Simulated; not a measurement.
# Rb: a listed cell, distorted in several ways

How do energy, forces, pressure and gap of Rb change under further strains and shifts, swapped elements, distortions that keep the symmetry? Each case is one self-consistent run.

Program: an electronic-structure code. Level of theory: DFT PBE, scalar-relativistic, plane waves, PAW. These are calculated values, not measurements.

### 1 Starting point

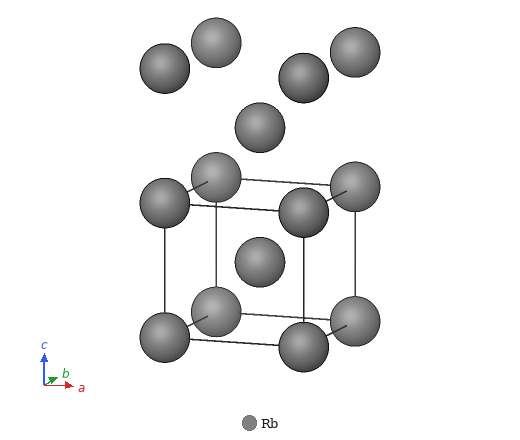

Start, viewed slightly off an axis; rubidium grey. 1×1×2 cells are drawn. Atoms on the faces are drawn again on the opposite ones. The cell drawn here is the conventional one.

Coordinates:

```
CELL_PARAMETERS angstrom
-2.95451 2.95451 2.73085
2.95451 -2.95451 2.73085
2.95451 2.95451 -2.73085
ATOMIC_POSITIONS crystal
Rb 0.00000 0.00000 0.00000
```

The structure comes from the Materials Project (structure only).

### 2 The listed cell as it stands

input.yaml reads:

```yaml
crystal:
  lattice:
    - [-2.9545118615, 2.9545118615, 2.7308451955]
    - [2.9545118615, -2.9545118615, 2.7308451955]
    - [2.9545118615, 2.9545118615, -2.7308451955]
  atoms:
    - { symbol: Rb, position: [0.0, 0.0, 0.0] }
basis:
  ecutwfc: 420
kpoints:
  mp_grid: { grid: [10, 10, 10] }
hamiltonian:
  xc: pbe
scf:
  occupations: { method: gaussian, width: 0.1 }
output:
  forces: true
  stress: true
  eigenvalues: true
  populations: true
  write_density: true
  write_potential: true
  elf: true
  volumetric_format: npy
```

Started as:

```sh
dft run input.yaml --threads 1 --pin off --max-ram 1331MiB --backend cpu --events-out ev --progress --plain --runs-dir out
```

The log of the run, cut to the lines that bear on the results:

```text
Warning: RAYON_NUM_THREADS=1 ignored (pool sized by the plan → 1); use --threads N
[...]
Pseudopotentials: kind: paw
Pseudopotential: Rb, paw, valence charge 9, recommended cutoff 420 eV (normal), Rb.paw
Functional definition: PBE
[...]
Crystal: 1 atoms, lattice volume = 95.352 Å³
Basis set: ecut = 420 eV, 1857 PW (Γ), exchange–correlation on 72×72×72 points (8 copies of the dense FFT grid, shifted against one another)
Bands: 9, of which v1, the nominal top of the filled ones, is band 5 counted from 1 (4 counted from 0)
Symmetry: 16 space group operations
Space group: I4/mmm (ITA 139), of the structure as read, at distance tolerance 4.6e-5 Å
k-points: 102 of 1000
[...]
SCF iter   1: F=—  HF=-3267.347295 eV  |F-HF|=—  |Δ(HF+E_count)|=         —  Δρ=1.67e-4  dr2=2.60e-5  ethr=1.77e-3  ⟨swp⟩=7.7  Hψ=7765  notcnv=0
[...]
SCF iter   6: F=-3267.347995 eV  HF=-3267.347995 eV  |F-HF|=5.45e-10  |Δ(HF+E_count)|=   5.32e-8  Δρ=3.79e-6  dr2=2.10e-8  ethr=1.11e-9  ⟨swp⟩=10.2  Hψ=6252  notcnv=0
[...]
SCF converged after 6 iterations
Free energy (F): -3267.347995 eV
[...]
E sigma→0 (E₀):  -3267.345294 eV
Entropy (-TS):   -0.005403 eV (-5.403 meV/atom)
Fermi energy:    1.742644 eV
[...]
--- Forces (eV/Å), atoms counted from 1 ---
  atom   1  Rb     0.00000000     0.00000000     0.00000000
[...]
--- Stress (GPa, compression-positive) ---
       -0.116927       0.000000       0.000000
        0.000000      -0.116927       0.000000
        0.000000       0.000000      -0.098871
  P = ⅓ Tr σ = -0.1109 GPa (-1.109 kbar)
--- Band table (eV; the first three rows and the last of 102) ---
  k-point 0: bands = ["-27.1757", "-11.2221", "-11.2221", "-11.2217", "-0.1579", "5.1364", "5.5389", "5.5389", "6.0114"]
[...]
--- Löwdin populations: 1 site ---
  site symbol       q [e]
     0     Rb      8.9721
  spilling = 0.003101 (of n_electrons = 9.000000)
```

Wall time 10 s (1 thread of an x86-64 CPU, shared host); peak memory 0.43 GiB.

By site:

| atom | Löwdin electrons |
| --- | --- |
| Rb1 | 8.97 |

The maps below are laid out on this run's own conventional cell (a, b, c = 5.909, 5.909, 5.462 Å).

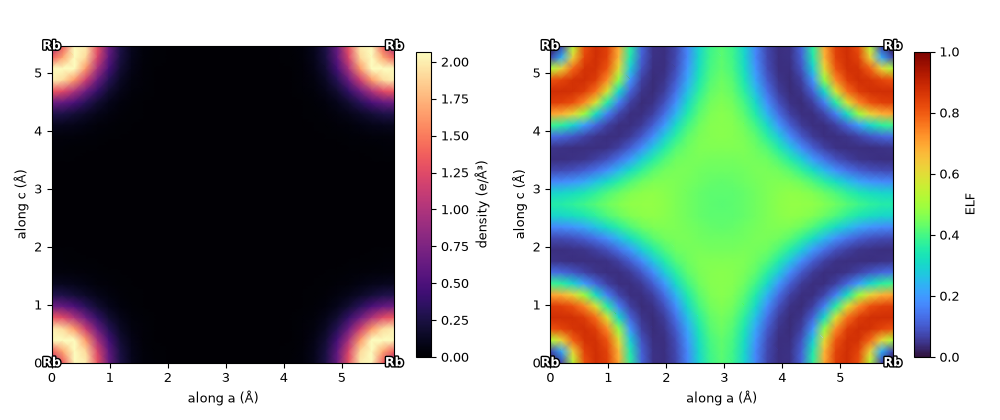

Density (left) and ELF (right) in a lattice plane of the grid's cell (edges 5.91 and 5.46 Å, at 0.000 of the third edge), which holds Rb. Only atoms in the plane are labelled. Both are smooth fields of the valence electrons: close to the nuclei they are not physical.

### 3 A run with other settings

input.yaml reads:

```yaml
crystal:
  lattice:
    - [-2.9545118615, 2.9545118615, 2.7308451955]
    - [2.9545118615, -2.9545118615, 2.7308451955]
    - [2.9545118615, 2.9545118615, -2.7308451955]
  atoms:
    - { symbol: Rb, position: [0.0, 0.0, 0.0], spin: 2.0 }
basis:
  ecutwfc: 420
kpoints:
  mp_grid: { grid: [10, 10, 10] }
hamiltonian:
  xc: pbe
scf:
  occupations: { method: gaussian, width: 0.1 }
  max_iter: 80
output:
  forces: true
  eigenvalues: true
  stress: true
```

Started as:

```sh
dft run input.yaml --threads 1 --pin off --max-ram 1331MiB --backend cpu --events-out ev --progress --plain --runs-dir out
```

The log of the run:

```text
Error: inconsistent input (magnetization.spin_polarized): false but per-atom `spin:`, `per_species`, `initial_magnetization`, `magnetic_field`, or `spin_locking` is set
```

Wall time 0.05 s (1 thread, shared host); peak memory 0.05 GiB.

### 4 What went wrong

Nothing was computed: the input was turned down at the start. Its message: «inconsistent input (magnetization.spin_polarized): false but per-atom `spin:`, `per_species`, `initial_magnetization`, `magnetic_field`, or `spin_locking` is set»

Starting moments are given, but spin polarisation is off.

Remedy: switch spin polarisation on, or remove the moments.

### 5 A distortion that keeps the symmetry

What differs from the listed cell: strain xx, yy, zz, yz, xz, xy = -1.7, -1.7, -0.2, +0.0, +0.0, +0.0 %.

input.yaml reads:

```yaml
crystal:
  lattice:
    - [-2.9043737952, 2.9043737952, 2.7254654305]
    - [2.9043737952, -2.9043737952, 2.7254654305]
    - [2.9043737952, 2.9043737952, -2.7254654305]
  atoms:
    - { symbol: Rb, position: [0.0, 0.0, 0.0] }
basis:
  ecutwfc: 420
kpoints:
  mp_grid: { grid: [10, 10, 10] }
hamiltonian:
  xc: pbe
scf:
  occupations: { method: gaussian, width: 0.1 }
output:
  forces: true
  stress: true
  eigenvalues: true
  populations: true
```

Started as:

```sh
dft run input.yaml --threads 1 --pin off --max-ram 1331MiB --backend cpu --events-out ev --progress --plain --runs-dir out
```

The log of the run, cut to the lines that bear on the results:

```text
Warning: RAYON_NUM_THREADS=1 ignored (pool sized by the plan → 1); use --threads N
[...]
[... 3 set-up lines as earlier in the session ...]
[...]
Crystal: 1 atoms, lattice volume = 91.961 Å³
Basis set: ecut = 420 eV, 1809 PW (Γ), exchange–correlation on 72×72×72 points (8 copies of the dense FFT grid, shifted against one another)
Bands: 9, of which v1, the nominal top of the filled ones, is band 5 counted from 1 (4 counted from 0)
[... 1 set-up line as earlier in the session ...]
Space group: I4/mmm (ITA 139), of the structure as read, at distance tolerance 4.5e-5 Å
k-points: 102 of 1000
[...]
SCF iter   1: F=—  HF=-3267.348735 eV  |F-HF|=—  |Δ(HF+E_count)|=         —  Δρ=1.39e-4  dr2=1.04e-5  ethr=1.77e-3  ⟨swp⟩=7.4  Hψ=7730  notcnv=0
[...]
SCF iter   6: F=-3267.349464 eV  HF=-3267.349464 eV  |F-HF|=2.02e-9  |Δ(HF+E_count)|=   2.80e-8  Δρ=2.81e-6  dr2=1.01e-8  ethr=7.67e-10  ⟨swp⟩=4.6  Hψ=4507  notcnv=0
[...]
SCF converged after 6 iterations
Free energy (F): -3267.349464 eV
[...]
E sigma→0 (E₀):  -3267.346719 eV
Entropy (-TS):   -0.005489 eV (-5.489 meV/atom)
Fermi energy:    1.893791 eV
[...]
--- Forces (eV/Å), atoms counted from 1 ---
  atom   1  Rb     0.00000000     0.00000000    -0.00000000
[...]
--- Stress (GPa, compression-positive) ---
       -0.020145       0.000000       0.000000
        0.000000      -0.020145       0.000000
        0.000000       0.000000      -0.020195
  P = ⅓ Tr σ = -0.0202 GPa (-0.202 kbar)
--- Band table (eV; the first three rows and the last of 102) ---
  k-point 0: bands = ["-27.0086", "-11.0519", "-11.0519", "-11.0518", "-0.0588", "5.3595", "5.6898", "5.6898", "6.2646"]
[...]
--- Löwdin populations: 1 site ---
  site symbol       q [e]
     0     Rb      8.9735
  spilling = 0.002949 (of n_electrons = 9.000000)
```

Run time: 9 s. Hardware: 1 thread of an x86-64 CPU, shared host; peak memory 0.43 GiB.

By site:

| atom | Löwdin electrons |
| --- | --- |
| Rb1 | 8.97 |

### 6 Variant: occupations.method fermi_dirac, occupations.width 0.01

Changes to input.yaml since step 5:

```diff
@@ -14,7 +14,6 @@
 scf:
-  occupations: { method: gaussian, width: 0.1 }
+  occupations: { method: fermi_dirac, width: 0.01 }
 output:
   forces: true
+  eigenvalues: true
   stress: true
-  eigenvalues: true
-  populations: true
```

Started as:

```sh
dft run input.yaml --threads 1 --pin off --max-ram 1331MiB --backend cpu --events-out ev --progress --plain --runs-dir out
```

The log of the run, cut to the lines that bear on the results:

```text
Warning: RAYON_NUM_THREADS=1 ignored (pool sized by the plan → 1); use --threads N
[...]
[... 3 set-up lines as earlier in the session ...]
[...]
Crystal: 1 atoms, lattice volume = 91.961 Å³
Basis set: ecut = 420 eV, 1809 PW (Γ), exchange–correlation on 72×72×72 points (8 copies of the dense FFT grid, shifted against one another)
Bands: 9, of which v1, the nominal top of the filled ones, is band 5 counted from 1 (4 counted from 0)
[... 2 set-up lines as earlier in the session ...]
k-points: 102 of 1000
[...]
SCF iter   1: F=—  HF=-3267.346162 eV  |F-HF|=—  |Δ(HF+E_count)|=         —  Δρ=1.39e-4  dr2=9.36e-6  ethr=1.77e-3  ⟨swp⟩=7.5  Hψ=7950  notcnv=0
[...]
SCF iter   6: F=-3267.346901 eV  HF=-3267.346901 eV  |F-HF|=5.91e-12  |Δ(HF+E_count)|=  2.12e-10  Δρ=2.16e-7  dr2=5.34e-11  ethr=1.50e-11  ⟨swp⟩=3.4  Hψ=3356  notcnv=0
[...]
SCF converged after 6 iterations
Free energy (F): -3267.346901 eV
[...]
E sigma→0 (E₀):  -3267.346737 eV
Entropy (-TS):   -0.000330 eV (-0.330 meV/atom)
Fermi energy:    1.884879 eV
[...]
--- Forces (eV/Å), atoms counted from 1 ---
  atom   1  Rb     0.00000000     0.00000000     0.00000000
[...]
--- Stress (GPa, compression-positive) ---
       -0.020296       0.000000       0.000000
        0.000000      -0.020296       0.000000
        0.000000       0.000000      -0.021160
  P = ⅓ Tr σ = -0.0206 GPa (-0.206 kbar)
--- Band table (eV; the first three rows and the last of 102) ---
  k-point 0: bands = ["-27.0087", "-11.0522", "-11.0520", "-11.0520", "-0.0589", "5.3595", "5.6895", "5.6895", "6.2646"]
[...]
```

Wall time 5.8 s (1 thread of an x86-64 CPU, shared host); peak memory 0.43 GiB.

| run | ending | energy change | pressure (GPa) | gap (eV) | force (eV/Å) | cycles | time |
| --- | --- | --- | --- | --- | --- | --- | --- |
| step 5 | converged | 0 | 0.0 | 0.00 | 0.00 | 6 | 9 s |
| variant | converged | 0.0 meV/atom (σ→0) | 0.0 | 0.00 | 0.00 | 6 | 5.8 s |

Changing the smearing leaves the energy as it was (0.0 meV/atom). Cost: 5.8 s against 9 s.

### 7 A distortion that keeps the symmetry

What differs from the listed cell: strain xx, yy, zz, yz, xz, xy = -4.7, -4.7, +1.3, +0.0, +0.0, +0.0 %.

Changes to input.yaml since step 5:

```diff
@@ -2,5 +2,5 @@
   lattice:
-    - [-2.9043737952, 2.9043737952, 2.7254654305]
-    - [2.9043737952, -2.9043737952, 2.7254654305]
-    - [2.9043737952, 2.9043737952, -2.7254654305]
+    - [-2.8159157101, 2.8159157101, 2.7665919591]
+    - [2.8159157101, -2.8159157101, 2.7665919591]
+    - [2.8159157101, 2.8159157101, -2.7665919591]
   atoms:
```

Started as:

```sh
dft run input.yaml --threads 1 --pin off --max-ram 1331MiB --backend cpu --events-out ev --progress --plain --runs-dir out
```

The log of the run, cut to the lines that bear on the results:

```text
Warning: RAYON_NUM_THREADS=1 ignored (pool sized by the plan → 1); use --threads N
[...]
[... 3 set-up lines as earlier in the session ...]
[...]
Crystal: 1 atoms, lattice volume = 87.749 Å³
Basis set: ecut = 420 eV, 1705 PW (Γ), exchange–correlation on 72×72×72 points (8 copies of the dense FFT grid, shifted against one another)
Bands: 9, of which v1, the nominal top of the filled ones, is band 5 counted from 1 (4 counted from 0)
[... 1 set-up line as earlier in the session ...]
Space group: I4/mmm (ITA 139), of the structure as read, at distance tolerance 4.4e-5 Å
k-points: 102 of 1000
[...]
SCF iter   1: F=—  HF=-3267.347288 eV  |F-HF|=—  |Δ(HF+E_count)|=         —  Δρ=1.32e-4  dr2=1.39e-5  ethr=1.77e-3  ⟨swp⟩=7.1  Hψ=7692  notcnv=0
[...]
SCF iter   6: F=-3267.348008 eV  HF=-3267.348008 eV  |F-HF|=1.70e-10  |Δ(HF+E_count)|=   4.83e-9  Δρ=9.26e-7  dr2=1.25e-9  ethr=7.89e-11  ⟨swp⟩=4.4  Hψ=4168  notcnv=0
[...]
SCF converged after 6 iterations
Free energy (F): -3267.348008 eV
[...]
E sigma→0 (E₀):  -3267.344941 eV
Entropy (-TS):   -0.006133 eV (-6.133 meV/atom)
Fermi energy:    2.100976 eV
[...]
--- Forces (eV/Å), atoms counted from 1 ---
  atom   1  Rb     0.00000000     0.00000000     0.00000000
[...]
--- Stress (GPa, compression-positive) ---
        0.123081      -0.000000       0.000000
       -0.000000       0.123081       0.000000
        0.000000       0.000000       0.109188
  P = ⅓ Tr σ = 0.1185 GPa (1.185 kbar)
--- Band table (eV; the first three rows and the last of 102) ---
  k-point 0: bands = ["-26.7856", "-10.8243", "-10.8242", "-10.8242", "0.0769", "5.7487", "5.8409", "5.8409", "6.7024"]
[...]
--- Löwdin populations: 1 site ---
  site symbol       q [e]
     0     Rb      8.9749
  spilling = 0.002786 (of n_electrons = 9.000000)
```

It took 7.1 s on 1 thread of an x86-64 CPU, shared host; peak memory 0.41 GiB.

Site by site:

| atom | Löwdin electrons |
| --- | --- |
| Rb1 | 8.97 |

(Part 1 of 2 ends here.)
